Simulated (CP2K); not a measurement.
**r2SCAN/6-311+G(d,p) run of C2H4F2 (1,1-difluoroethane)**

Aim: the energy change on altering one bond length of C2H4F2 (1,1-difluoroethane) at r2SCAN/6-311+G**, from 2 runs. 

Program for the calculation: CP2K 2026.2.

**Experimental background.**

NIST CCCBDB quotes, for the gas: dipole moment 2.27 D.

The runs below are set against these values where they give the same quantity.

## Step 1: Starting point

The species is C2H4F2 (8 atoms), meant as a singlet with charge 0. SMILES: `CC(F)F`. Geometry: relaxed at PBE0-D4/def2-TZVP.

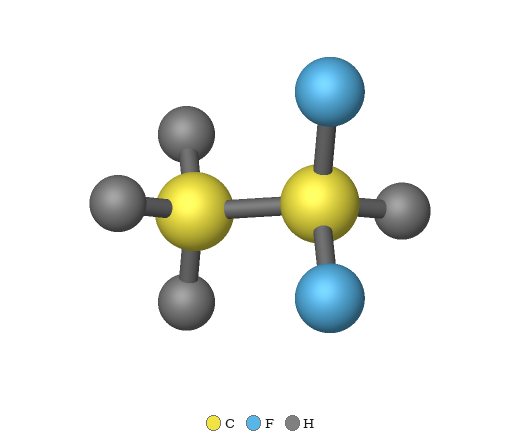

Viewed from a chosen angle; carbon yellow, fluorine blue, hydrogen grey.

## Step 2: A single-point energy at r2SCAN/6-311+G(d,p)

Input file mol.inp:

```
&FORCE_EVAL
    METHOD Quickstep
    &DFT
        BASIS_SET_FILE_NAME ./6_311pgss.basis
        POTENTIAL_FILE_NAME POTENTIAL
        CHARGE 0
        MULTIPLICITY 1
        # Quickstep
        &QS
            METHOD GAPW
            EPS_DEFAULT 1.0E-10
        &END QS
        # real-space grids
        &MGRID
            CUTOFF 280
            REL_CUTOFF 50
            NGRIDS 4
        &END MGRID
        # isolated system
        &POISSON
            PERIODIC NONE
            POISSON_SOLVER MULTIPOLE
        &END POISSON
        # self-consistent field
        &SCF
            SCF_GUESS ATOMIC
            EPS_SCF 5.0E-07
            MAX_SCF 40
            &OT ON
                MINIMIZER DIIS
                PRECONDITIONER FULL_ALL
            &END OT
            &OUTER_SCF
                EPS_SCF 5.0E-07
                MAX_SCF 6
            &END OUTER_SCF
        &END SCF
        &XC
            &XC_FUNCTIONAL
                &MGGA_X_R2SCAN
                &END MGGA_X_R2SCAN
                &MGGA_C_R2SCAN
                &END MGGA_C_R2SCAN
            &END XC_FUNCTIONAL
        &END XC
        # extra output
        &PRINT
            &MOMENTS
                PERIODIC F
                REFERENCE COM
                MAX_MOMENT 1
            &END MOMENTS
            &MO_CUBES
                NLUMO 3
                NHOMO -1
                WRITE_CUBE F
            &END MO_CUBES
            &LOWDIN ON
            &END LOWDIN
            &HIRSHFELD OFF
            &END HIRSHFELD
        &END PRINT
    &END DFT
    &SUBSYS
        # vacuum box
        &CELL
            ABC [angstrom] 10.6 11 10.9
            PERIODIC NONE
        &END CELL
        &COORD
            UNIT bohr
            C      0.0062361     1.4694510     0.0440306
            C     -0.0982658    -1.3572013    -0.0154958
            F      1.7489415    -2.3496855     1.4722856
            F      0.3178519    -2.2149480    -2.4035427
            H      1.8545772     2.1011865    -0.6149169
            H     -0.2970649     2.1406818     1.9687167
            H     -1.4569788     2.2499079    -1.1791891
            H     -1.9012535    -2.1474848     0.6226648
        &END COORD
        &TOPOLOGY
            &CENTER_COORDINATES
            &END CENTER_COORDINATES
        &END TOPOLOGY
        &KIND C
            BASIS_SET 6-311pGss
            POTENTIAL ALL
            LEBEDEV_GRID 194
            RADIAL_GRID 100
        &END KIND
        &KIND F
            BASIS_SET 6-311pGss
            POTENTIAL ALL
            LEBEDEV_GRID 194
            RADIAL_GRID 100
        &END KIND
        &KIND H
            BASIS_SET 6-311pGss
            POTENTIAL ALL
            LEBEDEV_GRID 194
            RADIAL_GRID 100
        &END KIND
    &END SUBSYS
&END FORCE_EVAL

&GLOBAL
    PROJECT mol
    RUN_TYPE ENERGY
    PRINT_LEVEL MEDIUM
&END GLOBAL
```

Started as:

```bash
$ OMP_NUM_THREADS=1 cp2k.psmp mol.inp > mol.out
```

Output:

```text
CP2K| version string:                                       CP2K version 2026.2
[...]
 GLOBAL| Method name                                                        CP2K
[...]
 GLOBAL| Run type                                                         ENERGY
[...]
 DFT| Spin restricted Kohn-Sham (RKS) calculation                            RKS
 DFT| Multiplicity                                                             1
[...]
 DFT| Charge                                                                   0
[...]
 FUNCTIONAL| MGGA_X_R2SCAN:
[...]
 FUNCTIONAL| MGGA_C_R2SCAN:
[...]
 QS| Method:                                                                GAPW
[...]
 QS| Density cutoff [a.u.]:                                                140.0
[...]
 QS| Relative density cutoff [a.u.]:                                        25.0
[...]
                             - Atoms:                                          8
[...]
                             - Spherical basis functions:                    112
[...]
 Number of electrons:                                                         34
[...]
     1 OT DIIS     0.15E+00    2.9     0.29261931      -261.9902830602 -2.62E+02
[...]
     4 OT DIIS     0.15E+00    3.3     0.00000008      -278.2657841174 -6.87E-10
  *** SCF run converged in     4 steps ***
[...]
  Overlap energy of the core charge distribution:               0.00000350131757
  Self energy of the core charge distribution:               -272.99416844317636
  Core Hamiltonian energy:                                    -21.80102877874963
  Hartree energy:                                              73.39415734185894
  Exchange-correlation energy:                                -14.11925583496688
[...]
                     Mulliken Population Analysis
 #  Atom  Element  Kind  Atomic population                           Net charge
       1     C        1          6.434814                             -0.434814
       2     C        1          5.943873                              0.056127
       3     F        2          9.144703                             -0.144703
       4     F        2          9.144628                             -0.144628
       5     H        3          0.823459                              0.176541
       6     H        3          0.830454                              0.169546
       7     H        3          0.830489                              0.169511
       8     H        3          0.847579                              0.152421
 # Total charge                             34.000000                  0.000000
[...]
  Dipole moment [Debye]
    X= -0.1496139E+01 Y=  0.1712295E+01 Z=  0.6114111E+00  Total=      2.3546142
[...]
 WARNING : did not converge in ot_eigensolver
 number of iterations          299  exceeded maximum
 current gradient / target gradient   2.3951408806553544E-004  /    1.0000000000000001E-005
[...]
 HOMO - LUMO gap [eV] :    9.073503
 ENERGY| Total FORCE_EVAL ( QS ) energy [hartree]           -278.265784117373585
[...]
```

Wall time 2.5 min (1 thread of Intel Xeon Platinum 8488C (Sapphire Rapids), shared host); peak memory 0.81 GiB.

## Step 3: The distorted shape

Input file job.inp:

```
&GLOBAL
  PROJECT job
  RUN_TYPE ENERGY
  PRINT_LEVEL MEDIUM
&END

&FORCE_EVAL
  METHOD QS
  &DFT
    BASIS_SET_FILE_NAME ./6_311pgss.basis
    POTENTIAL_FILE_NAME POTENTIAL
    &QS
      METHOD GAPW
      EPS_DEFAULT 1.0E-10
    &END
    &MGRID
      CUTOFF 280
      REL_CUTOFF 50
      NGRIDS 4
    &END
    # no periodic images
    &POISSON
      PERIODIC NONE
      POISSON_SOLVER MULTIPOLE
    &END
    # SCF settings
    &SCF
      SCF_GUESS ATOMIC
      EPS_SCF 1.0E-06
      MAX_SCF 30
      &OT
        MINIMIZER CG
        PRECONDITIONER FULL_ALL
      &END
      &OUTER_SCF
        EPS_SCF 1.0E-06
        MAX_SCF 8
      &END
    &END
    # exchange and correlation
    &XC
      &XC_FUNCTIONAL
        &MGGA_X_R2SCAN
        &END
        &MGGA_C_R2SCAN
        &END
      &END
    &END
    &PRINT
      &MOMENTS
        PERIODIC F
        REFERENCE COM
        MAX_MOMENT 1
      &END
      &MO_CUBES
        NLUMO 5
        NHOMO -1
        WRITE_CUBE F
      &END
      &LOWDIN ON
      &END
      &HIRSHFELD OFF
      &END
    &END
  &END
  &SUBSYS
    # box in angstrom
    &CELL
      ABC 11.1 11.1 10.9
      PERIODIC NONE
    &END
    &COORD
      SCALED T
      C    0.52289680   0.57703072   0.51269266
      C    0.51791482   0.44227396   0.50980275
      F    0.60597788   0.39495865   0.58203211
      F    0.53775266   0.40138207   0.39386697
      H    0.61101392   0.60714784   0.48070183
      H    0.50843734   0.60903072   0.60613303
      H    0.45314005   0.61423793   0.45330734
      H    0.38898608   0.38576207   0.55627394
    &END
    &KIND C
      BASIS_SET 6-311pGss
      POTENTIAL ALL
      LEBEDEV_GRID 194
      RADIAL_GRID 100
    &END
    &KIND F
      BASIS_SET 6-311pGss
      POTENTIAL ALL
      LEBEDEV_GRID 194
      RADIAL_GRID 100
    &END
    &KIND H
      BASIS_SET 6-311pGss
      POTENTIAL ALL
      LEBEDEV_GRID 194
      RADIAL_GRID 100
    &END
  &END
&END
```

Started as:

```bash
$ OMP_NUM_THREADS=1 cp2k.psmp job.inp > job.out
```

Output (excerpt; [...] marks lines left out):

```text
CP2K| version string:                                       CP2K version 2026.2
[...]
 GLOBAL| Method name                                                        CP2K
[...]
 GLOBAL| Run type                                                         ENERGY
[...]
 DFT| Spin restricted Kohn-Sham (RKS) calculation                            RKS
 DFT| Multiplicity                                                             1
[...]
 DFT| Charge                                                                   0
[...]
 FUNCTIONAL| MGGA_X_R2SCAN:
[...]
 FUNCTIONAL| MGGA_C_R2SCAN:
[...]
 QS| Method:                                                                GAPW
[...]
 QS| Density cutoff [a.u.]:                                                140.0
[...]
 QS| Relative density cutoff [a.u.]:                                        25.0
[...]
                             - Atoms:                                          8
[...]
                             - Spherical basis functions:                    112
[...]
 Number of electrons:                                                         34
[...]
     1 OT CG       0.15E+00    3.3     0.29063092      -262.1180475343 -2.62E+02
[...]
     6 OT CG       0.12E+00    3.2     0.00000067      -278.1955733250 -2.36E-10
  *** SCF run converged in     6 steps ***
[...]
  Overlap energy of the core charge distribution:               0.00000273224837
  Self energy of the core charge distribution:               -272.99416844317636
  Core Hamiltonian energy:                                    -22.17891179258397
  Hartree energy:                                              73.75072000315780
  Exchange-correlation energy:                                -13.97972547544749
[...]
                     Mulliken Population Analysis
 #  Atom  Element  Kind  Atomic population                           Net charge
       1     C        1          6.425124                             -0.425124
       2     C        1          6.026698                             -0.026698
       3     F        2          9.076360                             -0.076360
       4     F        2          9.076368                             -0.076368
       5     H        3          0.823000                              0.177000
[...]
 HOMO - LUMO gap [eV] :    6.186522
 ENERGY| Total FORCE_EVAL ( QS ) energy [hartree]           -278.195573324956740
[...]
```

It took 3.3 min on 1 thread of Intel Xeon Platinum 8488C (Sapphire Rapids), shared host; peak memory 0.88 GiB.

## Step 4: Summary of results

Level: r2SCAN/6-311+G**.

```
                                                         quantity          value
                                        first shape: total energy  -278.26578 Eh
                                       first shape: dipole moment         2.35 D
                                         first shape: HOMO energy       -8.38 eV
                                         first shape: LUMO energy        0.70 eV
                                       first shape: HOMO–LUMO gap        9.07 eV
                                    distorted shape: total energy  -278.19557 Eh
                                   distorted shape: dipole moment         2.18 D
                                     distorted shape: HOMO energy       -7.66 eV
                                     distorted shape: LUMO energy       -1.48 eV
                                   distorted shape: HOMO–LUMO gap        6.19 eV
energy change with the C2–H8 bond stretched from 1.095 to 1.643 Å       1.911 eV
```

With the C2–H8 bond stretched from 1.095 to 1.643 Å the energy rises by 1.91 eV (184 kJ/mol). The first shape isn't relaxed at this level, so the change isn't measured from a minimum. The measured dipole moment is 2.27 D (NIST CCCBDB); the computed value is 0.08 D (4 %) too high.
